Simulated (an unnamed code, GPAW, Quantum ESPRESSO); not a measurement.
# Angle-resolved view of monolayer PdS2, part 3 of 7

Aim: the bands that angle-resolved photoemission would see on monolayer PdS2, and the vacuum level. Spin–orbit coupling is left out of the bands unless a step names it.

unnamed code, Quantum ESPRESSO 7.5 and GPAW 26.7.0; DFT, PBEsol, plane-wave PAW, default files, scalar-relativistic (the session's first sound run).

So far, gap on the k-mesh (eV): step 3 (relaxation) 1.40.

**4. Bands by layer (continued)**

Regions along c: top from 9.2 to 12.7 Å, middle from 7.5 to 8.7 Å.

States with weight above 0.08 nearest the zero at X of the zone, within the window kept, -6.7 to 5.8 eV (levels that the program groups as degenerate share a row):

| E (eV) | weight, total | weight, top | weight, middle |
| --- | --- | --- | --- |
| -4.29 | 2.00 | 0.15 | 1.18 |
| -3.42 | 2.00 | 0.27 | 0.92 |
| -2.82 | 2.00 | 0.08 | 1.41 |
| -2.34 | 2.00 | 0.07 | 1.41 |
| -1.67 | 2.00 | 0.11 | 1.30 |
| -1.50 | 2.00 | 0.14 | 1.04 |
| -0.18 | 2.00 | 0.26 | 1.01 |
| 1.72 | 2.00 | 0.20 | 1.02 |
| 3.15 | 2.00 | 0.24 | 1.02 |
| 5.15 | 2.00 | 0.60 | 0.41 |

States with weight above 0.08 nearest the zero at Γ of the zone, within the window kept, -6.7 to 5.8 eV (levels that the program groups as degenerate share a row):

| E (eV) | weight, total | weight, top | weight, middle |
| --- | --- | --- | --- |
| -2.57 | 1.00 | 0.01 | 0.89 |
| -2.24 | 1.00 | 0.03 | 0.69 |
| -2.22 | 1.00 | 0.02 | 0.77 |
| -1.55 | 1.00 | 0.05 | 0.66 |
| -0.91 | 1.00 | 0.11 | 0.56 |
| -0.85 | 1.00 | 0.07 | 0.55 |
| -0.01 | 1.00 | 0.15 | 0.36 |
| 2.20 | 1.00 | 0.08 | 0.66 |
| 2.40 | 1.00 | 0.16 | 0.34 |
| 2.64 | 1.00 | 0.17 | 0.28 |

States with weight above 0.08 nearest the zero at Y of the zone, within the window kept, -6.7 to 5.8 eV (levels that the program groups as degenerate share a row):

| E (eV) | weight, total | weight, top | weight, middle |
| --- | --- | --- | --- |
| -5.17 | 2.00 | 0.11 | 1.27 |
| -4.30 | 2.00 | 0.20 | 1.03 |
| -3.65 | 2.00 | 0.18 | 1.05 |
| -3.28 | 2.00 | 0.12 | 1.32 |
| -1.94 | 2.00 | 0.06 | 1.47 |
| -1.48 | 2.00 | 0.09 | 1.40 |
| -1.31 | 2.00 | 0.15 | 1.00 |
| -0.30 | 2.00 | 0.28 | 0.98 |
| 1.92 | 2.00 | 0.17 | 1.16 |
| 2.62 | 2.00 | 0.30 | 0.75 |

States with weight above 0.08 nearest the zero at S of the zone, within the window kept, -6.7 to 5.8 eV (levels that the program groups as degenerate share a row):

| E (eV) | weight, total | weight, top | weight, middle |
| --- | --- | --- | --- |
| -4.89 | 2.00 | 0.25 | 0.80 |
| -3.00 | 2.00 | 0.03 | 1.67 |
| -2.26 | 2.00 | 0.06 | 1.37 |
| -1.86 | 2.00 | 0.08 | 1.37 |
| -1.64 | 2.00 | 0.17 | 0.88 |
| -1.37 | 2.00 | 0.14 | 1.10 |
| -0.94 | 2.00 | 0.36 | 0.79 |
| 1.39 | 2.00 | 0.07 | 1.52 |
| 3.48 | 2.00 | 0.33 | 0.72 |
| 4.64 | 2.00 | 0.54 | 0.48 |

The largest force component on a free atom is 0.014 eV/Å, so the atoms are at rest for these settings too.

**5. Quantum ESPRESSO: self-consistent run**

This step: DFT, PBEsol, plane waves, ultrasoft GBRV pseudopotentials, scalar-relativistic (Quantum ESPRESSO 7.5).

The main run's cell is run in Quantum ESPRESSO, with other potentials, to see which digits hang on the program.

Contents of scf.in:

```
&control
  calculation = 'scf'
  prefix = 'pes'
  outdir = './tmp'
  pseudo_dir = './pp'
  tprnfor = .true.
/
&system
  ibrav = 0
  nat = 6
  ntyp = 2
  ecutwfc = 40.0
  ecutrho = 200.0
  occupations = 'smearing'
  nbnd = 37
  smearing = 'fd'
  degauss = 0.00147
/
&electrons
  conv_thr = 3.6e-08
  mixing_beta = 0.3
  electron_maxstep = 120
  mixing_mode = 'local-TF'
/
ATOMIC_SPECIES
S 32.0600 s_pbesol_v1.4.uspp.F.UPF
Pd 106.4200 pd_pbesol_v1.4.uspp.F.UPF
CELL_PARAMETERS angstrom
 5.357712496 0.000000000 0.000000000
 0.000000000 5.470529236 0.000000000
 0.000000000 0.000000000 16.129650000
ATOMIC_POSITIONS crystal
S 0.896107469 0.888468134 0.540296645
S 0.603892531 0.388468134 0.540296645
Pd 0.000000000 0.500000000 0.500000000
Pd 0.500000000 0.000000000 0.500000000
S 0.396107469 0.611531866 0.459703355
S 0.103892531 0.111531866 0.459703355
K_POINTS automatic
6 6 1 0 0 0
```

On the command line:

```sh
$ OMP_NUM_THREADS=1 mpirun -n 4 pw.x -nk 4 -in scf.in > scf.out
```

Numbers of over 12 decimals in the logs are rounded to 6 here.

The program printed:

```text
Program PWSCF v.7.5 starts

     This program is part of the open-source Quantum ESPRESSO suite
     for quantum simulation of materials; please cite
         "P. Giannozzi et al., J. Phys.:Condens. Matter 21 395502 (2009);
         "P. Giannozzi et al., J. Phys.:Condens. Matter 29 465901 (2017);
         "P. Giannozzi et al., J. Chem. Phys. 152 154105 (2020);
          URL
     in publications or presentations arising from this work. More details at

     Parallel version (MPI & OpenMP), running on       4 processor cores
     Number of MPI processes:                 4
     Threads/MPI process:                     1

     MPI processes distributed on     1 nodes
     98506 MiB available memory on the printing compute node when the environment starts

     Current dimensions of program PWSCF are:
     Max number of different atomic species (ntypx) = 10
     Max number of k-points (npk) =  40000
     Max angular momentum in pseudopotentials (lmaxx) =  4
     Message from routine setup:
     using ibrav=0 with symmetry is DISCOURAGED, use correct ibrav instead

     K-points division:     npool     =       4
     Subspace diagonalization in iterative solution of the eigenvalue problem:
     a serial algorithm will be used

     G-vector sticks info
     --------------------
     sticks:   dense  smooth     PW     G-vecs:    dense   smooth      PW
     Sum        1671    1337    379               152431   109023   16647

     Using Slab Decomposition

     bravais-lattice index     =            0
     lattice parameter (alat)  =      10.1246  a.u.
     unit-cell volume          =    3190.2910 (a.u.)^3
     number of atoms/cell      =            6
     number of atomic types    =            2
     number of electrons       =        56.00
     number of Kohn-Sham states=           37
     kinetic-energy cutoff     =      40.0000  Ry
     charge density cutoff     =     200.0000  Ry
     scf convergence threshold =      3.6E-08
     mixing beta               =       0.3000
     number of iterations used =            8  local-TF  mixing
     Exchange-correlation= SLA  PW   PSX  PSC
                           (   1   4  10   8   0   0   0)

     celldm(1)=  10.124609  celldm(2)=   0.000000  celldm(3)=   0.000000
     celldm(4)=   0.000000  celldm(5)=   0.000000  celldm(6)=   0.000000

     crystal axes: (cart. coord. in units of alat)
               a(1) = (   1.000000   0.000000   0.000000 )
               a(2) = (   0.000000   1.021057   0.000000 )
               a(3) = (   0.000000   0.000000   3.010548 )

     reciprocal axes: (cart. coord. in units 2 pi/alat)
               b(1) = (  1.000000  0.000000  0.000000 )
               b(2) = (  0.000000  0.979377  0.000000 )
               b(3) = (  0.000000  0.000000  0.332165 )

     PseudoPot. # 1 for S  read from file:
     ./pp/s_pbesol_v1.4.uspp.F.UPF
     Pseudo is Ultrasoft + core correction, Zval =  6.0
     Generated by new atomic code, or converted to UPF format
     Using radial grid of  907 points,  6 beta functions with:
                l(1) =   0
                l(2) =   0
                l(3) =   1
                l(4) =   1
                l(5) =   2
                l(6) =   2
     Q(r) pseudized with  8 coefficients,  rinner =    1.300   1.300   1.300
                                                       1.300   1.300

     PseudoPot. # 2 for Pd read from file:
     ./pp/pd_pbesol_v1.4.uspp.F.UPF
     Pseudo is Ultrasoft + core correction, Zval = 16.0
     Generated by new atomic code, or converted to UPF format
     Using radial grid of  887 points,  6 beta functions with:
                l(1) =   0
                l(2) =   0
                l(3) =   1
                l(4) =   1
                l(5) =   2
                l(6) =   2
     Q(r) pseudized with  8 coefficients,  rinner =    1.130   1.130   1.130
                                                       1.130   1.130

     atomic species   valence    mass     pseudopotential
     S                 6.00    32.06000     S ( 1.00)
     Pd               16.00   106.42000     Pd( 1.00)

      4 Sym. Ops., with inversion, found ( 2 have fractional translation)

   Cartesian axes

     site n.     atom                  positions (alat units)
         1        S      tau(   1) = (   0.8961075   0.9071765   1.6265889  )
         2        S      tau(   2) = (   0.6038925   0.3966481   1.6265889  )
         3        Pd     tau(   3) = (   0.0000000   0.5105284   1.5052739  )
         4        Pd     tau(   4) = (   0.5000000   0.0000000   1.5052739  )
         5        S      tau(   5) = (   0.3961075   0.6244088   1.3839590  )
         6        S      tau(   6) = (   0.1038925   0.1138804   1.3839590  )

     number of k points=    16  Fermi-Dirac smearing, width (Ry)=  0.0015
                       cart. coord. in units 2pi/alat
        k(    1) = (   0.0000000   0.0000000   0.0000000), wk =   0.0555556
        k(    2) = (   0.0000000   0.1632296   0.0000000), wk =   0.1111111
        k(    3) = (   0.0000000   0.3264591   0.0000000), wk =   0.1111111
        k(    4) = (   0.0000000  -0.4896887   0.0000000), wk =   0.0555556
        k(    5) = (   0.1666667   0.0000000   0.0000000), wk =   0.1111111
        k(    6) = (   0.1666667   0.1632296   0.0000000), wk =   0.2222222
        k(    7) = (   0.1666667   0.3264591   0.0000000), wk =   0.2222222
        k(    8) = (   0.1666667  -0.4896887   0.0000000), wk =   0.1111111
        k(    9) = (   0.3333333   0.0000000   0.0000000), wk =   0.1111111
        k(   10) = (   0.3333333   0.1632296   0.0000000), wk =   0.2222222
        k(   11) = (   0.3333333   0.3264591   0.0000000), wk =   0.2222222
        k(   12) = (   0.3333333  -0.4896887   0.0000000), wk =   0.1111111
        k(   13) = (  -0.5000000   0.0000000   0.0000000), wk =   0.0555556
        k(   14) = (  -0.5000000   0.1632296   0.0000000), wk =   0.1111111
        k(   15) = (  -0.5000000   0.3264591   0.0000000), wk =   0.1111111
        k(   16) = (  -0.5000000  -0.4896887   0.0000000), wk =   0.0555556

     Dense  grid:   152431 G-vectors     FFT dimensions: (  48,  48, 144)

     Smooth grid:   109023 G-vectors     FFT dimensions: (  48,  48, 125)

     Initial potential from superposition of free atoms

     starting charge      54.9998, renormalised to      56.0000

     negative rho (up, down):  1.532E-01 0.000E+00
     Starting wfcs are   40 randomized atomic wfcs

[...]
iteration #  8     ecut=    40.00 Ry     beta= 0.30
     Davidson diagonalization with overlap
     ethr =  3.31E-06,  avg # of iterations =  7.1

     negative rho (up, down):  1.727E-01 0.000E+00

     total energy              =    -493.44126503 Ry
     estimated scf accuracy    <       0.00081430 Ry

     iteration #  9     ecut=    40.00 Ry     beta= 0.30
     Davidson diagonalization with overlap
     ethr =  1.45E-06,  avg # of iterations =  9.3

     negative rho (up, down):  1.687E-01 0.000E+00

     total energy              =    -493.44125863 Ry
     estimated scf accuracy    <       0.00010880 Ry

     iteration # 10     ecut=    40.00 Ry     beta= 0.30
     Davidson diagonalization with overlap
     ethr =  1.94E-07,  avg # of iterations =  7.5

     negative rho (up, down):  1.604E-01 0.000E+00

     total energy              =    -493.44115985 Ry
     estimated scf accuracy    <       0.00005778 Ry

     iteration # 11     ecut=    40.00 Ry     beta= 0.30
     Davidson diagonalization with overlap
     ethr =  1.03E-07,  avg # of iterations =  9.9

     negative rho (up, down):  1.599E-01 0.000E+00

     total energy              =    -493.44115574 Ry
     estimated scf accuracy    <       0.00000526 Ry

     iteration # 12     ecut=    40.00 Ry     beta= 0.30
     Davidson diagonalization with overlap
     ethr =  9.40E-09,  avg # of iterations =  4.1

     negative rho (up, down):  1.597E-01 0.000E+00

     total energy              =    -493.44115340 Ry
     estimated scf accuracy    <       0.00000160 Ry

     iteration # 13     ecut=    40.00 Ry     beta= 0.30
     Davidson diagonalization with overlap
     ethr =  2.86E-09,  avg # of iterations =  5.0

     negative rho (up, down):  1.595E-01 0.000E+00

     total energy              =    -493.44115309 Ry
     estimated scf accuracy    <       0.00000239 Ry

     iteration # 14     ecut=    40.00 Ry     beta= 0.30
     Davidson diagonalization with overlap
     ethr =  2.86E-09,  avg # of iterations =  2.0

     negative rho (up, down):  1.595E-01 0.000E+00

     End of self-consistent calculation

          k = 0.0000 0.0000 0.0000 ( 13625 PWs)   bands (ev):

   -52.5151 -52.5109 -52.4705 -52.4660 -51.6423 -51.6414 -17.7628 -16.8234
   -13.4620 -13.0343  -8.8880  -7.7523  -7.5241  -7.0813  -6.7955  -6.7730
    -5.6490  -5.3852  -5.2892  -5.0777  -4.9450  -4.7134  -4.3784  -4.3550
    -3.6892  -3.0539  -2.9874  -2.1506   0.0597   0.2687   0.5077   1.1990
     2.5126   2.7278   3.2009   3.4726   3.9425

          k = 0.0000 0.1632 0.0000 ( 13661 PWs)   bands (ev):

   -52.5148 -52.5112 -52.4702 -52.4663 -51.6422 -51.6415 -17.6805 -16.8485
   -13.4968 -13.2017  -8.6793  -7.8833  -7.6551  -7.3161  -6.6614  -6.6237
    -5.8547  -5.7961  -5.0214  -4.7516  -4.6363  -4.6095  -4.2501  -4.1526
    -3.6997  -3.1549  -2.9877  -2.2024  -0.0624   0.1558   0.3885   1.2069
     2.5679   2.6431   3.3026   3.5552   4.5109

          k = 0.0000 0.3265 0.0000 ( 13637 PWs)   bands (ev):

   -52.5140 -52.5119 -52.4694 -52.4671 -51.6421 -51.6416 -17.4597 -16.9564
   -13.5764 -13.4838  -8.5151  -8.3160  -7.4973  -7.3096  -6.5253  -6.4177
    -6.2064  -5.8053  -5.1722  -5.0035  -4.2542  -4.1258  -3.8342  -3.7105
    -3.6435  -3.3228  -2.8686  -2.2462  -0.2297  -0.1773   0.3914   0.9484
     2.7244   2.8529   3.5173   3.7937   4.2186

          k = 0.0000-0.4897 0.0000 ( 13592 PWs)   bands (ev):

   -52.5130 -52.5130 -52.4683 -52.4683 -51.6418 -51.6418 -17.1805 -17.1805
   -13.6124 -13.6124  -8.5185  -8.5185  -7.3152  -7.3152  -6.4448  -6.4448
    -5.7919  -5.7919  -5.4236  -5.4236  -4.0829  -4.0829  -3.6191  -3.6191
    -3.4488  -3.4488  -2.4417  -2.4417  -0.2247  -0.2247   0.4869   0.4869
     3.1031   3.1031   3.4620   3.4621   4.3476

          k = 0.1667 0.0000 0.0000 ( 13653 PWs)   bands (ev):

[...]
2.6174   3.2223   3.3028   3.7092   3.9390

          k = 0.1667 0.1632 0.0000 ( 13647 PWs)   bands (ev):

[...]
2.6749   3.0178   3.3798   3.7173   4.1434

          k = 0.1667 0.3265 0.0000 ( 13603 PWs)   bands (ev):

[...]
2.6193   3.1622   3.4197   3.9322   4.1313

          k = 0.1667-0.4897 0.0000 ( 13616 PWs)   bands (ev):

[...]
2.8348   2.8348   3.8491   3.8495   4.5038

          k = 0.3333 0.0000 0.0000 ( 13640 PWs)   bands (ev):

[...]
2.8347   3.3623   3.6939   3.9984   4.3616

          k = 0.3333 0.1632 0.0000 ( 13650 PWs)   bands (ev):

[...]
2.7179   3.2938   3.5790   4.1077   4.2113

          k = 0.3333 0.3265 0.0000 ( 13629 PWs)   bands (ev):

[...]
2.4959   3.0240   3.7654   4.3292   4.5396

          k = 0.3333-0.4897 0.0000 ( 13600 PWs)   bands (ev):

[...]
2.6102   2.6102   4.2629   4.2632   4.9113

          k =-0.5000 0.0000 0.0000 ( 13644 PWs)   bands (ev):

[...]
3.0100   3.0100   4.1634   4.1635   4.6401

          k =-0.5000 0.1632 0.0000 ( 13646 PWs)   bands (ev):

[...]
2.8286   2.8286   4.2389   4.2391   4.6797

          k =-0.5000 0.3265 0.0000 ( 13640 PWs)   bands (ev):

   -52.5132 -52.5132 -52.4681 -52.4681 -51.6418 -51.6418 -17.0291 -17.0291
   -13.9177 -13.9177  -8.6582  -8.6582  -7.4221  -7.4221  -6.6514  -6.6514
    -5.1898  -5.1898  -4.5064  -4.5064  -4.4478  -4.4478  -3.6381  -3.6381
    -3.5722  -3.5722  -2.8369  -2.8369  -0.5589  -0.5589   1.1749   1.1749
     2.5859   2.5859   4.4010   4.4014   4.9294

          k =-0.5000-0.4897 0.0000 ( 13660 PWs)   bands (ev):

   -52.5132 -52.5132 -52.4681 -52.4681 -51.6418 -51.6418 -16.9721 -16.9721
   -14.0412 -14.0412  -8.6938  -8.6938  -7.0765  -7.0765  -7.0306  -7.0306
    -5.1488  -5.1488  -4.4007  -4.4007  -4.0047  -4.0047  -3.7775  -3.7775
    -3.5078  -3.5078  -3.0751  -3.0751  -0.7508  -0.7508   1.3406   1.3406
     2.5010   2.5011   4.4487   4.4487   5.0481

     the Fermi energy is    -1.5444 ev

!    total energy              =    -493.44115359 Ry
     estimated scf accuracy    <       0.00000002 Ry
     smearing contrib. (-TS)   =      -0.00000000 Ry
     internal energy E=F+TS    =    -493.44115359 Ry

     The total energy is F=E-TS. E is the sum of the following terms:
     one-electron contribution =   -1579.74832439 Ry
     hartree contribution      =     797.08113721 Ry
     xc contribution           =     -95.68058566 Ry
     ewald contribution        =     384.90661925 Ry

     convergence has been achieved in  14 iterations

     negative rho (up, down):  1.595E-01 0.000E+00

     Forces acting on atoms (cartesian axes, Ry/au):

     atom    1 type  1   force =     0.00200426    0.00111445    0.00086127
     atom    2 type  1   force =    -0.00200426    0.00111445    0.00086127
     atom    3 type  2   force =     0.00000000    0.00000000    0.00000000
     atom    4 type  2   force =     0.00000000    0.00000000    0.00000000
     atom    5 type  1   force =     0.00200426   -0.00111445   -0.00086127
     atom    6 type  1   force =    -0.00200426   -0.00111445   -0.00086127

     Total force =     0.004899     Total SCF correction =     0.000071

     XML data file, charge density, pseudopotentials, collected wavefunctions

     Called by init_run:

     Called by electrons:

     Called by c_bands:

     Called by *egterg:

     Called by h_psi:

     General routines

     Parallel routines

=------------------------------------------------------------------------------=
   JOB DONE.
=------------------------------------------------------------------------------=
```

Hardware: 4 MPI ranks of AMD EPYC 9R14 (Zen 4), shared host.

Numbers from this step:

```
free energy       : -6713.6089 eV
Fermi energy      : -1.544 eV
gap on the k-mesh : 1.391 eV
```

**6. Quantum ESPRESSO: planar potential**

pp.x writes the bare plus Hartree potential and average.x takes its planar mean, whose flat part in the vacuum is the vacuum level.

Contents of pp.in:

```
&inputpp
  prefix = 'pes'
  outdir = './tmp'
  filplot = 'v.dat'
  plot_num = 11
/
```

Contents of average.in:

```
1
v.dat
1.0
400
3
3.779
```

On the command line:

```sh
$ OMP_NUM_THREADS=1 pp.x -in pp.in > pp.out
$ OMP_NUM_THREADS=1 average.x < average.in > average.out
```

The program printed:

```text
[banner, memory and clock lines left out]
Program POST-PROC v.7.5 starts

          URL

     ./tmp/pes.save/

     IMPORTANT: XC functional enforced from input :
     Exchange-correlation= PBESOL
                           (   1   4  10   8   0   0   0)
     Any further DFT definition will be discarded
     Please, verify this is what you really want

     G-vector sticks info

     negative rho (up, down):  1.595E-01 0.000E+00

     Calling punch_plot, plot_num =  11
     Writing data to file  v.dat
     Message from routine chdens:
     namelist plot not found or invalid, exiting
```

Numbers from this step:

| Item | Value |
| --- | --- |
| ionisation potential, upper face | 5.582 eV |
| upper vacuum level less the lowest empty level (Kohn–Sham affinity) | 4.191 eV |
| ionisation potential, lower face | 5.582 eV |

From the valence-band maximum. Planar mean, electrostatic potential against z:

| z (Å) | planar mean, electrostatic potential (eV) |
| --- | --- |
| 0 | 5.58 |
| 1 | 5.58 |
| 2 | 5.58 |
| 3 | 5.58 |
| 4 | 5.58 |
| 5 | 5.56 |
| 6 | 5.16 |
| 7 | -3.20 |
| 8 | -10.1 |
| 9 | -5.87 |
| 10 | 4.95 |
| 11 | 5.55 |
| 12 | 5.58 |
| 13 | 5.58 |
| 14 | 5.58 |
| 15 | 5.58 |
| 16 | 5.58 |

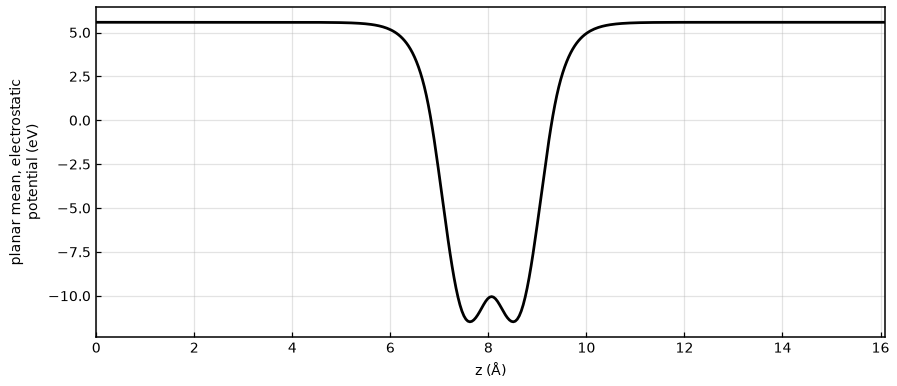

Planar mean, electrostatic potential, plotted against z.

[end of part 3 of 7]

[Logs are printed without paths, hosts, clocks, repeated set-up lines and the standing remarks that a program may print on its own settings, such as how far it seeks lower states.]

[Hosts, paths, dates, database ids (printed as entryN), source tags and the programs' standing remarks are cut or masked in the printed files.]

[Maps of the electrostatic potential energy from the unnamed code leave out the sawtooth potential of an applied field or a dipole correction, so their vacuum need not be flat; work functions include it.]
